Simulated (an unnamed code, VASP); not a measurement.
**Cross-check of TiB2 between VASP and the unnamed code**

One calculation is typed for both programs; each brings its own data sets and cutoff. How far apart do they land? The cell is taken from a series of runs on this material, whose earlier steps may have relaxed or scaled it; both programs get it as it stands.

Method: plane waves, with VASP 6.6.1 beside it; electric field gradients at PBEsol, in the unnamed code.

## Step 1: The structure

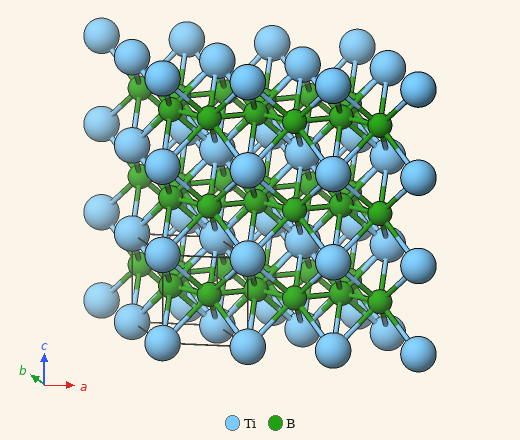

Start, viewed slightly off an axis; titanium blue, boron green. 3×2×3 cells are drawn. Some periodic images of atoms are drawn too.

## Step 2: unnamed code: electric field gradients, PBEsol

The unnamed code runs on its default PAW (the set named soft_2) files.

Field gradients test the density near the nuclei, where the PAW reconstruction matters most.

Contents of input.yaml:

```yaml
crystal:
  lattice:
    - [3.016666409, 0.0, 0.0]
    - [-1.5083332045, 2.6125097449, 0.0]
    - [0.0, 0.0, 3.1914937477]
  atoms:
    - { symbol: Ti, position: [0.0, 0.0, 0.0] }
    - { symbol: B, position: [0.3333333333, 0.6666666667, 0.5] }
    - { symbol: B, position: [0.6666666667, 0.3333333333, 0.5] }
hamiltonian:
  xc: pbesol
  pseudopotentials: { kind: paw }
kpoints:
  mp_grid: { grid: [10, 10, 8] }
scf:
  occupations: { method: gaussian, width: 0.05 }
  n_extra_bands: 4
output:
  forces: true
  stress: true
  eigenvalues: true
  efg: {}
```

The run is started by

```
> dft run input.yaml --threads 2 --pin off --max-ram 4608MiB --backend cpu --events-out ev --progress --plain --runs-dir out
```

Numbers of over 12 decimals in the logs are rounded to 6 here.

What it wrote:

```text
scf.n_extra_bands = 4 over 9 filled bands (N_el = 18.0): the run solves 13 bands
Engine: dft, aarch64-unknown-linux-gnu
Pseudopotentials: kind: paw
Pseudopotential: Ti, paw, valence charge 12, recommended cutoff 420 eV (normal), Ti.paw
Pseudopotential: B, paw, valence charge 3, recommended cutoff 420 eV (normal), B.paw
Functional definition: PBEsol
  exchange = pbesol_x
  correlation = pbesol_c
Crystal: 3 atoms, lattice volume = 25.152 Å³
Basis set: ecut = 420 eV, 503 PW (Γ), exchange–correlation on 48×48×48 points (8 copies of the dense FFT grid, shifted against one another)
Bands: 13, of which v1, the nominal top of the filled ones, is band 9 counted from 1 (8 counted from 0)
Symmetry: 24 space group operations
Space group: P6/mmm (ITA 191), of the structure as read, at distance tolerance 2.9e-5 Å
k-points: 70 of 800
Non-local potential: Ti, projectors of the file, l = 0: 3, l = 1: 2, l = 2: 3, l = 3: 1
Non-local potential: B, projectors of the file, l = 0: 2, l = 1: 2, l = 2: 1
PAW form: soft (Blöchl's): semilocal exchange-correlation on the pseudo side does not see the compensation charge
PAW frozen core: Ti, regenerated for the run's functional, and the local potential with it (the file was generated under x = pbe(κ = 0.804, μ = 0.219515), c = pbe(β = 0.066725))
PAW frozen core: B, regenerated for the run's functional, and the local potential with it (the file was generated under x = pbe(κ = 0.804, μ = 0.219515), c = pbe(β = 0.066725))
PAW one-centre angular grid: Ti, 590 points (default); XC on 64 Gauss nodes
PAW one-centre angular grid: B, 110 points (default); XC on 64 Gauss nodes
Initial density: superposition of atomic densities (neutral atoms: chi_scale 0, normalization atom), corrected by the library's trained network
Initial wavefunctions: pseudopotential atomic-orbital guess
Functional: x = pbesol(κ = 0.804, μ = 0.123457), c = pbesol(β = 0.046)
SCF iter   1: F=—  HF=-2782.617360 eV  |F-HF|=—  |Δ(HF+E_count)|=         —  Δρ=6.73e-3  dr2=8.62e-3  ethr=1.77e-3  ⟨swp⟩=4.5  Hψ=4320  notcnv=0
preconditioner: auto → none  [metal: Δε(μ)=0.004 eV  Ē_g=8.250 eV  σ=0.050 eV  W_gap=0.04  n_scr=8 (ndim 8)  ℏωp=23.4 eV  f_vac=0.000  D(μ)=1.35/eV (n_scr^D=20)  sad-step TF]
SCF iter   2: F=—  HF=-2782.614439 eV  |F-HF|=—  |Δ(HF+E_count)|=   2.92e-3  Δρ=3.31e-3  dr2=2.67e-3  ethr=4.79e-5  ⟨swp⟩=2.8  Hψ=2150  notcnv=0  defer=1
SCF iter   3: F=—  HF=-2782.613387 eV  |F-HF|=—  |Δ(HF+E_count)|=   1.05e-3  Δρ=3.05e-4  dr2=2.33e-5  ethr=1.48e-5  ⟨swp⟩=2.0  Hψ=1533  notcnv=0  defer=1
SCF iter   4: F=—  HF=-2782.613383 eV  |F-HF|=—  |Δ(HF+E_count)|=   3.63e-6  Δρ=4.84e-5  dr2=4.60e-7  ethr=1.30e-7  ⟨swp⟩=2.8  Hψ=1474  notcnv=0  defer=1
iter 5 did not close the SCF: its close was put off for the readings that it lacked (scf_convergence_deferred on its scf_iter line)
SCF iter   5: F=-2782.613383 eV  HF=-2782.613383 eV  |F-HF|=3.81e-9  |Δ(HF+E_count)|=   6.57e-8  Δρ=5.59e-6  dr2=7.01e-9  ethr=2.56e-9  ⟨swp⟩=2.6  Hψ=1328  notcnv=0  defer=1
SCF iter   6: F=-2782.613383 eV  HF=-2782.613383 eV  |F-HF|=1.71e-10  |Δ(HF+E_count)|=   1.52e-9  Δρ=1.09e-6  dr2=2.22e-10  ethr=3.89e-11  ⟨swp⟩=1.6  Hψ=2780  notcnv=0
SCF 1 converged in 6 iterations: F = -2782.613383 eV  dr2 = 2.22e-10
  greatest PAW one-centre occupation: 0.999 electrons in one spin orbital (limit 2), on the Ti atom at site 0 (counted from 0), in its partial waves of l = 0
SCF converged after 6 iterations
Free energy (F): -2782.613383 eV
Harris-Foulkes:  -2782.613383 eV  (|F-HF|=1.71e-10)
Internal energy: -2782.611649 eV  (E = F + TS)
E sigma→0 (E₀):  -2782.612516 eV
Entropy (-TS):   -0.001734 eV (-0.578 meV/atom)
Fermi energy:    15.323042 eV
--- Per-component energies (eV) ---
  E_band       = -88.089489
  E_kinetic    = 377.166664
  E_local      = -776.665210  (includes V_loc(G=0)·N_el)
  E_nonlocal   = 30.176141
  E_hartree    = 329.957546
  E_xc         = -164.633849
  E_vxc        = -202.949389  (∫ρ·V_xc dr)
  E_paw        = -1173.354089  (= ΣΔE_a)
  E_vpaw       = -175.733080  (= ΣTr[D̂ρ^β])
  E_aug_tail   = 0.000085  (compensation charges beyond the density's cutoff)
  E_ewald      = -1405.427743
  E_core_change = 0.168806  (= ΣΔE_core)
  E_smearing   = -0.001734  (= −TS)
  E_closure    = 0.000000  (closes the sum)
  Σ components = -2782.613383   (vs F -2782.613383, Δ=0.00e0)
--- Forces (eV/Å), atoms counted from 1 ---
  atom   1  Ti     0.00000000     0.00000000     0.00000000
  atom   2  B     -0.00000000    -0.00000000    -0.00000000
  atom   3  B      0.00000000     0.00000000     0.00000000
  max |Σ_I F_I| component: 5.55e-17 eV/Å
--- Stress (GPa, compression-positive) ---
       -0.277890      -0.000000      -0.000000
       -0.000000      -0.277890      -0.000000
       -0.000000      -0.000000      -0.187211
  P = ⅓ Tr σ = -0.2477 GPa (-2.477 kbar)
--- PAW observables at the nuclei: V_zz in 10²¹ V/m², potentials from the cell's mean, atoms counted from 1 ---
  atom   1  Ti V_zz =    +1.817356   η = 0.0000   by run symmetry: allowed
            electrostatic potential = -2533.215535 V   contact ρ = none
  atom   2  B  V_zz =    +0.265535   η = 0.0000   by run symmetry: allowed
            electrostatic potential = -331.811952 V   contact ρ = none
  atom   3  B  V_zz =    +0.265535   η = 0.0000   by run symmetry: allowed
            electrostatic potential = -331.811952 V   contact ρ = none
--- Band table (eV; the first three rows and the last of 70) ---
  k-point 0: bands = [... 5 lower, 12.7098, 12.7098, 13.1723, 13.2220, 17.3690, 17.3690, 19.2210, 19.2210]
  k-point 1: bands = [... 5 lower, 11.5549, 12.8799, 12.8799, 14.6321, 16.8542, 16.8542, 18.8478, 18.8478]
  k-point 2: bands = [... 5 lower, 9.8552, 13.3789, 13.3789, 15.8517, 16.0016, 16.0016, 17.8912, 17.8912]
  k-point 69: bands = [... 5 lower, 7.2994, 9.7357, 11.9966, 12.2862, 18.0312, 19.4728, 19.6839, 19.9980]
```

It took 2.1 s on 2 threads of Arm Neoverse N1, shared host; peak memory 0.32 GiB.

The run ends at a pressure of -0.25 GPa.

## Step 3: VASP: electric field gradients, PBEsol

The same cell, functional, mesh and smearing now go to VASP, with its own data sets and cutoff.

Lines of VASP's logs that name or quote its potential files are left out.

Contents of INCAR:

```
SYSTEM = TiB2
PREC = Accurate
ENCUT = 620
EDIFF = 1E-06
NELM = 100
ISMEAR = 0
SIGMA = 0.05
LREAL = .FALSE.
ALGO = Normal
GGA = PS
NBANDS = 15
LASPH = .TRUE.
LORBIT = 11
LWAVE = .FALSE.
LCHARG = .FALSE.
KPAR = 2
ISIF = 2
LEFG = .TRUE.
```

Contents of POSCAR:

```
TiB2
1.0
    3.0166664090      0.0000000000      0.0000000000
   -1.5083332045      2.6125097449      0.0000000000
    0.0000000000      0.0000000000      3.1914937477
Ti B
1 2
Direct
    0.0000000000      0.0000000000      0.0000000000
    0.3333333333      0.6666666667      0.5000000000
    0.6666666667      0.3333333333      0.5000000000
```

Contents of KPOINTS:

```
Automatic mesh
0
Gamma
10 10 8
0 0 0
```

Potentials, in the order of the species: Ti_sv_GW and B_GW (PBE family, release 64).

The run is started by

```
> mpirun -np 2 vasp_std
```

What it wrote:

```text
[banner, memory and clock lines left out]
running    2 mpi-ranks, on    1 nodes
 distrk:  each k-point on    1 cores,    2 groups
 distr:  one band on    1 cores,    1 groups

 POSCAR found type information on POSCAR TiB
 POSCAR found :  2 types and       3 ions
|                                                                             |
|               ----> ADVICE to this user running VASP <----                  |
|                                                                             |
|     You enforced a specific xc type in the INCAR file but a different       |
|     [... a line on the potential file left out ...]
|     I HOPE YOU KNOW WHAT YOU ARE DOING!                                     |
|                                                                             |

 LDA part: xc-table for (Slater+PW92), standard interpolation
 POSCAR, INCAR and KPOINTS ok, starting setup
 FFT: planning ... GRIDC
 FFT: planning ... GRID_SOFT
 FFT: planning ... GRID
 WAVECAR not read
 entering main loop
       N       E                     dE             d eps       ncg     rms          rms(c)
DAV:   1     0.152014818357E+03    0.15201E+03   -0.10342E+04  2625   0.155E+03
DAV:   2    -0.229893009808E+02   -0.17500E+03   -0.16261E+03  3335   0.602E+02
DAV:   3    -0.356329677194E+02   -0.12644E+02   -0.12429E+02  3514   0.143E+02
DAV:   4    -0.358557619492E+02   -0.22279E+00   -0.22207E+00  2968   0.193E+01
DAV:   5    -0.358640372524E+02   -0.82753E-02   -0.82674E-02  3274   0.394E+00    0.125E+01
DAV:   6    -0.280528213771E+02    0.78112E+01   -0.30045E+01  3809   0.848E+01    0.313E+00
DAV:   7    -0.280680968652E+02   -0.15275E-01   -0.11092E+00  3306   0.215E+01    0.153E+00
DAV:   8    -0.280452726820E+02    0.22824E-01   -0.50883E-02  3188   0.341E+00    0.342E-01
DAV:   9    -0.280440784930E+02    0.11942E-02   -0.12077E-02  3431   0.271E+00    0.135E-01
DAV:  10    -0.280437403531E+02    0.33814E-03   -0.29822E-03  3463   0.126E+00    0.467E-02
DAV:  11    -0.280436891900E+02    0.51163E-04   -0.24988E-04  3606   0.314E-01    0.752E-03
DAV:  12    -0.280436884980E+02    0.69194E-06   -0.14224E-05  3329   0.415E-02    0.266E-03
DAV:  13    -0.280436880908E+02    0.40729E-06   -0.55821E-07  1955   0.194E-02
ion   1
     0.0000000     0.0000000     0.0000000    -0.5725430    -0.0000000     0.0000000
     0.0000422     0.0000000     0.0000000    -0.5725430    -0.0000000     0.0000000
     0.0000581     0.0000000     0.0000000    -0.5725430    -0.0000000     0.0000000
     0.0000800     0.0000000     0.0000000    -0.5725430    -0.0000000     0.0000000
     0.0001102     0.0000000     0.0000000    -0.5725430    -0.0000000     0.0000000

     0.0000000    -0.0000000    -0.0000000   -14.3225293    -0.0000000     0.0000001
     0.0000422    -0.0000000    -0.0000000   -14.3224740    -0.0000000     0.0000001
     0.0000581    -0.0000000    -0.0000000   -14.3224442    -0.0000000     0.0000001
     0.0000800    -0.0000000    -0.0000000   -14.3223967    -0.0000000     0.0000001
     0.0001102    -0.0000000    -0.0000000   -14.3223219    -0.0000000     0.0000001

ion   2
     0.0000000    -0.0000000     0.0000000    -3.1215511     0.0000000     0.0000000
     0.0000257    -0.0000000     0.0000000    -3.1215511     0.0000000     0.0000000
     0.0000354    -0.0000000     0.0000000    -3.1215511     0.0000000     0.0000000
     0.0000487    -0.0000000     0.0000000    -3.1215511     0.0000000     0.0000000
     0.0000671    -0.0000000     0.0000000    -3.1215510     0.0000000     0.0000000

     0.0000000    -0.0000000     0.0000000    -4.1482506     0.0000000     0.0000000
     0.0000257    -0.0000000     0.0000000    -4.1482505     0.0000000     0.0000000
     0.0000354    -0.0000000     0.0000000    -4.1482504     0.0000000     0.0000000
     0.0000487    -0.0000000     0.0000000    -4.1482503     0.0000000     0.0000000
     0.0000671    -0.0000000     0.0000000    -4.1482500     0.0000000     0.0000000

ion   3
     0.0000000    -0.0000000     0.0000000    -3.1215511     0.0000000     0.0000000
     0.0000257    -0.0000000     0.0000000    -3.1215511     0.0000000     0.0000000
     0.0000354    -0.0000000     0.0000000    -3.1215511     0.0000000     0.0000000
     0.0000487    -0.0000000     0.0000000    -3.1215511     0.0000000     0.0000000
     0.0000671    -0.0000000     0.0000000    -3.1215510     0.0000000     0.0000000

     0.0000000    -0.0000000     0.0000000    -4.1482506     0.0000000     0.0000000
     0.0000257    -0.0000000     0.0000000    -4.1482505     0.0000000     0.0000000
     0.0000354    -0.0000000     0.0000000    -4.1482504     0.0000000     0.0000000
     0.0000487    -0.0000000     0.0000000    -4.1482503     0.0000000     0.0000000
     0.0000671    -0.0000000     0.0000000    -4.1482500     0.0000000     0.0000000

   1 F= -.28043688E+02 E0= -.28042819E+02  d E =-.173855E-02
```

Parts of OUTCAR (step 3):

```text
ion  position               nearest neighbor table
   1  0.000  0.000  0.000-   2 2.36   3 2.36   2 2.36   3 2.36   2 2.36   2 2.36   3 2.36   3 2.36
                             3 2.36   3 2.36   2 2.36   2 2.36
   2  0.333  0.667  0.500-   3 1.74   3 1.74   3 1.74   1 2.36   1 2.36   1 2.36   1 2.36   1 2.36
                             1 2.36
   3  0.667  0.333  0.500-   2 1.74   2 1.74   2 1.74   1 2.36   1 2.36   1 2.36   1 2.36   1 2.36
                             1 2.36

  LATTYP: Found a hexagonal cell.
 ALAT       =     3.0166664090
 C/A-ratio  =     1.0579538189

 Subroutine GETGRP returns: Found 24 space group operations
 (whereof 24 operations were pure point group operations)

The static configuration has the point symmetry D_6h.

 Found     70 irreducible k-points:

   k-points           NKPTS =     70   k-points in BZ     NKDIM =     70   number of bands    NBANDS=     15

   dimension x,y,z NGX =    24 NGY =   24 NGZ =   28
   dimension x,y,z NGXF=    48 NGYF=   48 NGZF=   56

   ENCUT  =  620.0 eV  45.57 Ry    6.75 a.u.   6.12  6.12  6.48*2*pi/ulx,y,z

   NELECT =      18.0000    total number of electrons

 k-points in reciprocal lattice and weights: Automatic mesh
   0.00000000  0.00000000  0.00000000       0.001
   0.10000000  0.00000000  0.00000000       0.007
   0.20000000  0.00000000  0.00000000       0.007
   0.30000000  0.00000000  0.00000000       0.007
   0.40000000  0.00000000  0.00000000       0.007
   0.50000000  0.00000000  0.00000000       0.004
   0.10000000  0.10000000  0.00000000       0.007
   0.20000000  0.10000000  0.00000000       0.015
   0.30000000  0.10000000  0.00000000       0.015
[...]
0.40000000  0.20000000  0.50000000       0.007
   0.30000000  0.30000000  0.50000000       0.007

 average (electrostatic) potential at core
       1 -93.3016       2 -22.7228       3 -22.7228

 E-fermi :  10.0899

 k-point     1 :       0.0000    0.0000    0.0000
  band No.  band energies     occupation
    ...
      5      -3.4082      2.00000
      6       7.4752      2.00000
      7       7.4752      2.00000
      8       7.9363      2.00000
      9       7.9891      2.00000
     10      12.1364      0.00000
     11      12.1364      0.00000
     12      13.9904      0.00000
     13      13.9904      0.00000
     14      15.9676      0.00000
    ...

 k-point     2 :       0.1000    0.0000    0.0000
  band No.  band energies     occupation
    ...
      5      -3.2130      2.00000
      6       6.9363      2.00000
      7       7.4463      2.00000
      8       7.7718      2.00000
      9       8.0841      2.00000
     10      12.0784      0.00000
     11      12.4773      0.00000
     12      13.2691      0.00000
     13      13.3989      0.00000
     14      16.6660      0.00000
    ...

 k-point     3 :       0.2000    0.0000    0.0000
  band No.  band energies     occupation
    ...
      5      -2.6445      2.00000
      6       5.6286      2.00000
      7       7.3338      2.00000
      8       7.4397      2.00000
      9       8.2507      2.00000
     10      11.9301      0.00000
     11      12.4625      0.00000
     12      12.8411      0.00000
     13      13.2318      0.00000
     14      17.3585      0.00000
    ...

  Total       -0.1493666     -0.1493666     -0.1221726      0.0000000      0.0000000     -0.0000000
  in kB       -9.5144790     -9.5144790     -7.7822481      0.0000000      0.0000000     -0.0000000
  external PRESSURE =      -8.9370687 kB  Pullay stress =       0.0000000 kB

  energy-cutoff  :      620.00
  volume of cell :       25.15
      direct lattice vectors                 reciprocal lattice vectors
     3.016666409  0.000000000  0.000000000     0.331491741  0.191386846  0.000000000
    -1.508333204  2.612509745  0.000000000     0.000000000  0.382773692  0.000000000
     0.000000000  0.000000000  3.191493748     0.000000000  0.000000000  0.313332903

 POSITION                                       TOTAL-FORCE (eV/Angst)
 -----------------------------------------------------------------------------------
      0.00000      0.00000      0.00000         0.000000      0.000000     -0.000000
     -0.00000      1.74167      1.59575         0.000000     -0.000000      0.000000
      1.50833      0.87084      1.59575        -0.000000      0.000000     -0.000000
 -----------------------------------------------------------------------------------
    total drift:                               -0.000000      0.000000     -0.000000

  FREE ENERGIE OF THE ION-ELECTRON SYSTEM (eV)
  ---------------------------------------------------
  free  energy   TOTEN  =       -28.0436880908 eV

  energy  without entropy=      -28.0419495399  energy(sigma->0) =      -28.04281882

 Electric field gradients after diagonalization (V/A^2)
 (convention: |V_zz| > |V_xx| > |V_yy|)
----------------------------------------------------------------------
 ion       V_xx      V_yy      V_zz     asymmetry (V_yy - V_xx)/ V_zz
----------------------------------------------------------------------
   1      -9.529    -9.526    19.055       0.000
   2      -2.052    -2.052     4.105       0.000
   3      -2.052    -2.052     4.105       0.000
----------------------------------------------------------------------

 total charge
# of ion       s       p       d       f       tot
--------------------------------------------------
    1        2.181   6.046   1.725   0.012   9.964
    2        0.653   1.254   0.000   0.000   1.907
    3        0.653   1.254   0.000   0.000   1.907
--------------------------------------------------
tot          3.486   8.554   1.725   0.012  13.777

[... 3 further parts left out ...]
```

The run ends at a pressure of -0.89 GPa.

## Step 4: Side by side

Known differences besides the PAW data sets themselves: the cutoff is 420 eV in the unnamed code and 620 eV in VASP; the unnamed code makes its cores anew for this functional, VASP keeps those of its PBE data sets; the unnamed code adds the response of the frozen cores to the gradients, VASP leaves it out. Total energies have different zeros and are not compared.

The two programs side by side:

| quantity | unnamed code | VASP | difference |
| --- | --- | --- | --- |
| pressure (GPa) | -0.25 | -0.89 | +0.65 |
| Vzz at Ti1 (V/Å²) | 18.2 | 19.1 | -0.9 |
| Vzz at B2 (V/Å²) | 2.7 | 4.1 | -1.5 |
| Vzz at B3 (V/Å²) | 2.7 | 4.1 | -1.5 |

The unnamed code's pressure holds a Pulay correction of 0.22 GPa; VASP's holds none.

## Step 5: Further runs

How far does this hang on the set-up? Further runs change one program's set-up at a time, as the table lists.

| run | difference in Vzz at B2 (V/Å²) |
| --- | --- |
| as above | -1.5 |
| VASP with the data sets Ti_sv and B_h and a cutoff of 1120 eV | -1.4 |

## Step 6: What came out

```yaml
difference_in_vzz_at_b2_electric_field_gradients_pbesol: -1.5 V/Å²
difference_in_pressure_electric_field_gradients_pbesol: 0.65 GPa
```

What this shows: The difference in pressure is 0.65 GPa (electric field gradients, PBEsol), within the 1 GPa picked in this series as the mark of a large difference. For electric field gradients, PBEsol: no further run halves the difference in Vzz at B2. How closely two codes agree says nothing of how well the functional describes the real material.

[Lines on the potential files, build, host, timing and source positions are cut from VASP's logs without a mark.]

[Logs are printed without paths, hosts, clocks, repeated set-up lines and the standing remarks that a program may print on its own settings, such as how far it seeks lower states.]

[Hosts, paths, dates, database ids (printed as entryN), source tags and the programs' standing remarks are cut or masked in the printed files.]
